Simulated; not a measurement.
## Run report: Ba₂HN, single-point calculation

- system: Ba₂HN (R-3m, 4 atoms in the cell)
- method: DFT, revPBE, plane waves, PAW, no spin polarisation

The structure derives from an entry of the Crystallography Open Database.

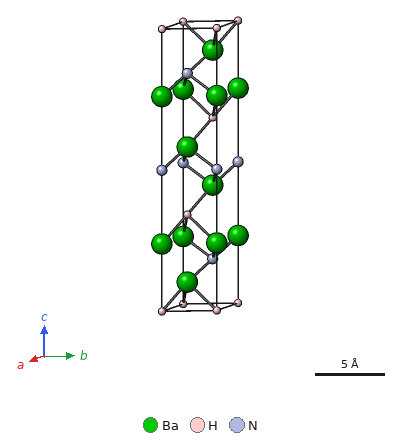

**Figure 1.** The structure as given in the input (ball-and-stick view of the cell 3 times as large as that of the calculation, set on its symmetry axes, seen slightly off an axis). An atom can appear more than once, as a periodic image.

The input:
```yaml
crystal:
  lattice:
    - [2.0112798263, 1.1612129491, 6.9128036941]
    - [-2.0112798263, 1.1612129491, 6.9128036941]
    - [0.0, -2.3224258982, 6.9128036941]
  atoms:
    - { symbol: Ba, position: [0.2391550201, 0.2391550201, 0.2391550201] }
    - { symbol: Ba, position: [0.7608449799, 0.7608449799, 0.7608449799] }
    - { symbol: H, position: [0.0, 0.0, 0.0] }
    - { symbol: "N", position: [0.5, 0.5, 0.5] }
basis:
  ecutwfc: 420
  xc_grid: 1
kpoints:
  mp_grid: { grid: [12, 12, 12] }
hamiltonian:
  xc: revpbe
scf:
  occupations: { method: gaussian, width: 0.02 }
  algorithm: density_mixing
output:
  forces: true
  eigenvalues: true
  stress: true
```

Machine: 1 thread of Arm Neoverse V2, 24 GiB of memory available, shared host.

Launched with:
```bash
dft run input.yaml --threads 1 --pin off --max-ram 2560MiB --backend cpu --events-out ev --progress --plain --runs-dir out
```

Output:
```
basis.fft_grid_basis auto: the FFT boxes are laid along the combinations [[1, 0, -1], [0, 1, -1], [0, 0, 1]] of the cell's own vectors, 4.023, 4.023 and 7.292 Å long. The dense box has 27×27×50 points. Along the cell's own vectors, as sized, it would have 50×50×50, 3.43 times as many. Of the 12 symmetry operations that the crystal satisfies within crystal.symmetry.tolerance (time reversal apart; of a slab, those that keep its plane) the dense box along the cell's own vectors carries 12, and the one as laid loses 8 of those. basis.fft_grid_basis: typed keeps the cell's own vectors: state it where this run's energies or levels are differenced outside the engine with another run's, or held beside a run that keeps those vectors.
Engine: dft, aarch64-unknown-linux-gnu
Pseudopotentials: kind: paw
Pseudopotential: Ba, paw, valence charge 10, recommended cutoff 420 eV (normal), Ba.paw
Pseudopotential: H, paw, valence charge 1, recommended cutoff 420 eV (normal), H.paw
Pseudopotential: N, paw, valence charge 5, recommended cutoff 420 eV (normal), N.paw
Functional definition: revPBE
  parameter kappa = 1.245
  parameter beta = 0.06672455060314922
  exchange = pbe_x(kappa = kappa, mu = beta*pi^2/3)
  correlation = pbe_c(beta = beta)
Crystal: 4 atoms, lattice volume = 96.870 Å³
Basis set: ecut = 420 eV, 1919 PW (Γ), FFT grids on a1−a3, a2−a3, a3
Bands: 17, of which v1, the nominal top of the filled ones, is band 13 counted from 1 (12 counted from 0)
Symmetry: 12 space group operations
Space group: R-3m (ITA 166), of the structure as read, at distance tolerance 4.6e-5 Å
k-points: 189 of 1728
Non-local potential: Ba, projectors of the file, l = 0: 3, l = 1: 2, l = 2: 2, l = 3: 2
Non-local potential: H, projectors of the file, l = 0: 2, l = 1: 1
Non-local potential: N, projectors of the file, l = 0: 2, l = 1: 2, l = 2: 1
PAW form: soft (Blöchl's): semilocal exchange-correlation on the pseudo side does not see the compensation charge
PAW frozen core: Ba, regenerated for the run's functional, and the local potential with it (the file was generated under x = pbe(κ = 0.804, μ = 0.2195149727645171), c = pbe(β = 0.06672455060314922))
PAW frozen core: N, regenerated for the run's functional, and the local potential with it (the file was generated under x = pbe(κ = 0.804, μ = 0.2195149727645171), c = pbe(β = 0.06672455060314922))
PAW one-centre angular grid: Ba, 194 points (default); XC on 64 Gauss nodes
PAW one-centre angular grid: H, 110 points (default); XC on 64 Gauss nodes
PAW one-centre angular grid: N, 110 points (default); XC on 64 Gauss nodes
Initial density: superposition of atomic densities (neutral atoms: chi_scale 0, normalization atom), corrected by the library's trained network
Initial wavefunctions: pseudopotential atomic-orbital guess
Functional: x = revpbe(κ = 1.245, μ = 0.2195149727645171), c = pbe(β = 0.06672455060314922)
SCF iter   1: F=—  HF=-12315.817169 eV  |F-HF|=—  |Δ(HF+E_count)|=         —  Δρ=3.00e-3  dr2=1.21e-2  ethr=1.77e-3  ⟨swp⟩=7.5  Hψ=20177  notcnv=0
preconditioner: auto → Resta (q_TF=auto, 2.191 Å⁻¹)  ε∞=3.6  [insulator: Δε(μ)=1.213 eV  Ē_g=11.013 eV  σ=0.020 eV  W_gap=1.00  n_scr=22 (ndim 8)  ℏωp=17.7 eV  f_vac=0.000  D(μ)=0.00/eV (n_scr^D=0)  ε∞_Penn≈3.6]
SCF iter   2: F=—  HF=-12315.816451 eV  |F-HF|=—  |Δ(HF+E_count)|=   7.19e-4  Δρ=1.90e-3  dr2=3.83e-3  ethr=4.65e-5  ⟨swp⟩=2.9  Hψ=7255  notcnv=0
SCF iter   3: F=—  HF=-12315.816356 eV  |F-HF|=—  |Δ(HF+E_count)|=   9.52e-5  Δρ=1.03e-3  dr2=1.75e-3  ethr=1.47e-5  ⟨swp⟩=2.1  Hψ=4890  notcnv=0
SCF iter   4: F=—  HF=-12315.816345 eV  |F-HF|=—  |Δ(HF+E_count)|=   1.00e-5  Δρ=2.81e-4  dr2=8.98e-5  ethr=6.73e-6  ⟨swp⟩=2.0  Hψ=4495  notcnv=0
SCF iter   5: F=—  HF=-12315.816428 eV  |F-HF|=—  |Δ(HF+E_count)|=   8.27e-5  Δρ=1.33e-4  dr2=2.14e-5  ethr=3.45e-7  ⟨swp⟩=2.4  Hψ=4546  notcnv=0
SCF iter   6: F=—  HF=-12315.816466 eV  |F-HF|=—  |Δ(HF+E_count)|=   3.81e-5  Δρ=2.51e-5  dr2=5.85e-7  ethr=8.22e-8  ⟨swp⟩=2.0  Hψ=5267  notcnv=0
SCF iter   7: F=-12315.816468 eV  HF=-12315.816468 eV  |F-HF|=4.00e-8  |Δ(HF+E_count)|=   2.14e-6  Δρ=4.19e-6  dr2=3.31e-8  ethr=3.85e-10  ⟨swp⟩=7.3  Hψ=18598  notcnv=0
SCF 1 converged in 7 iterations: F = -12315.816468 eV  dr2 = 3.31e-8
  greatest PAW one-centre occupation: 0.956 electrons in one spin orbital (limit 2), on the Ba atom at site 1 (counted from 0), in its partial waves of l = 0
SCF converged after 7 iterations
Free energy (F): -12315.816468 eV
Harris-Foulkes:  -12315.816468 eV  (|F-HF|=4.00e-8)
Internal energy: -12315.816468 eV  (E = F + TS)
E sigma→0 (E₀):  -12315.816468 eV
Fermi energy:    8.382219 eV
--- Per-component energies (eV) ---
  E_band       = -80.869888
  E_kinetic    = 480.140200
  E_local      = -925.483008  (includes V_loc(G=0)·N_el)
  E_nonlocal   = 160.089255
  E_hartree    = 327.421310
  E_xc         = -407.677183
  E_vxc        = -361.446747  (∫ρ·V_xc dr)
  E_paw        = -10592.658809  (= ΣΔE_a)
  E_vpaw       = -89.008571  (= ΣTr[D̂ρ^β])
  E_aug_tail   = -0.001027  (compensation charges beyond the density's cutoff)
  E_ewald      = -1357.563053
  E_core_change = -0.084152  (= ΣΔE_core)
  E_smearing   = -0.000000  (= −TS)
  E_closure    = -0.000000  (closes the sum)
  Σ components = -12315.816468   (vs F -12315.816468, Δ=0.00e0)
--- Forces (eV/Å), atoms counted from 1 ---
  atom   1  Ba    -0.00000000     0.00000000     0.04624782
  atom   2  Ba     0.00000000    -0.00000000    -0.04624782
  atom   3  H     -0.00000000    -0.00000000     0.00000000
  atom   4  N     -0.00000000    -0.00000000     0.00000000
  max |Σ_I F_I| component: 1.68e-29 eV/Å
--- Stress (GPa, compression-positive) ---
        1.181055       0.000000      -0.000000
        0.000000       1.181055       0.000000
       -0.000000       0.000000       1.153679
  P = ⅓ Tr σ = 1.1719 GPa (11.719 kbar)
--- Band table (eV; the first three rows and the last of 189) ---
  k-point 0: bands = ["-19.2202", "-19.0517", "-5.6987", "-4.0280", "-4.0280", "-3.9539", "-3.9089", "-3.9089", "-2.2391", "4.8730", "6.3258", "7.1242", "7.1242", "10.9950", "11.0416", "11.4051", "11.4051"]
  k-point 1: bands = ["-19.2104", "-19.0472", "-5.6764", "-4.1227", "-4.0512", "-4.0153", "-3.9457", "-3.9172", "-2.1814", "4.8621", "6.4407", "7.1570", "7.2086", "10.7162", "11.1162", "11.3538", "11.4825"]
  k-point 2: bands = ["-19.1829", "-19.0355", "-5.6240", "-4.3627", "-4.2167", "-4.1105", "-3.9613", "-3.9432", "-2.0864", "4.8969", "6.7009", "7.2382", "7.3456", "10.3055", "10.8688", "11.2830", "11.6876"]
  k-point 188: bands = ["-19.2016", "-19.0714", "-5.5378", "-4.2652", "-4.0113", "-4.0113", "-3.9264", "-3.9264", "-2.0939", "4.8070", "6.8424", "7.1465", "7.1465", "9.5719", "11.2181", "11.5242", "11.5242"]
```

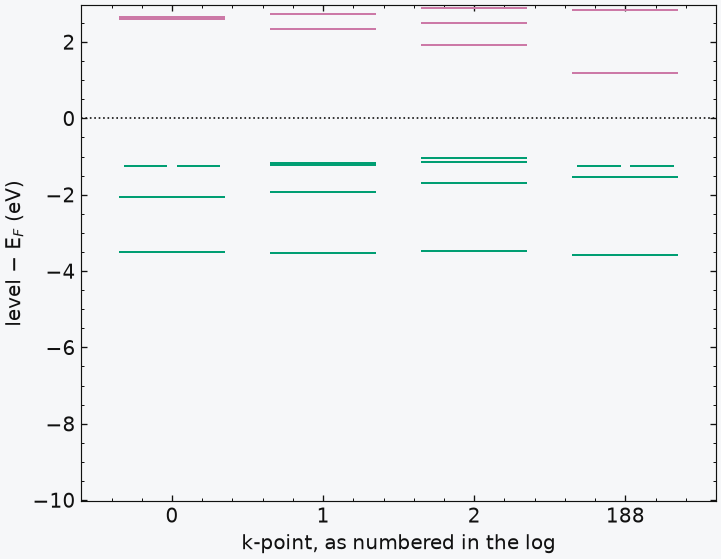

**Figure 2.** Kohn–Sham levels near the Fermi level (dotted) at the few k-points that the log prints; levels within 0.02 eV of each other stand side by side. Among these points the highest filled and lowest empty levels are 2.23 eV apart; the gap on the full mesh, 1.19 eV, has an edge at a point that isn't printed.

Results in brief:

| quantity | value |
| --- | --- |
| outcome | converged |
| space group (tolerance 0.01 Å) | R-3m (166) |
| electrons treated | 26 |
| free energy | −12315.8165 eV |
| Fermi energy | 8.382 eV |
| gap on the k-point mesh | 1.19 eV |
| pressure | 1.17 GPa |
| largest force (length of the vector) | 0.046 eV/Å |
| wall time | 20 s |
| peak memory | 0.51 GiB |

Notes:

Settings chosen away from the usual ones: basis.xc_grid set to 1; hamiltonian.xc set to revpbe (from pbe); scf.algorithm set to density_mixing.
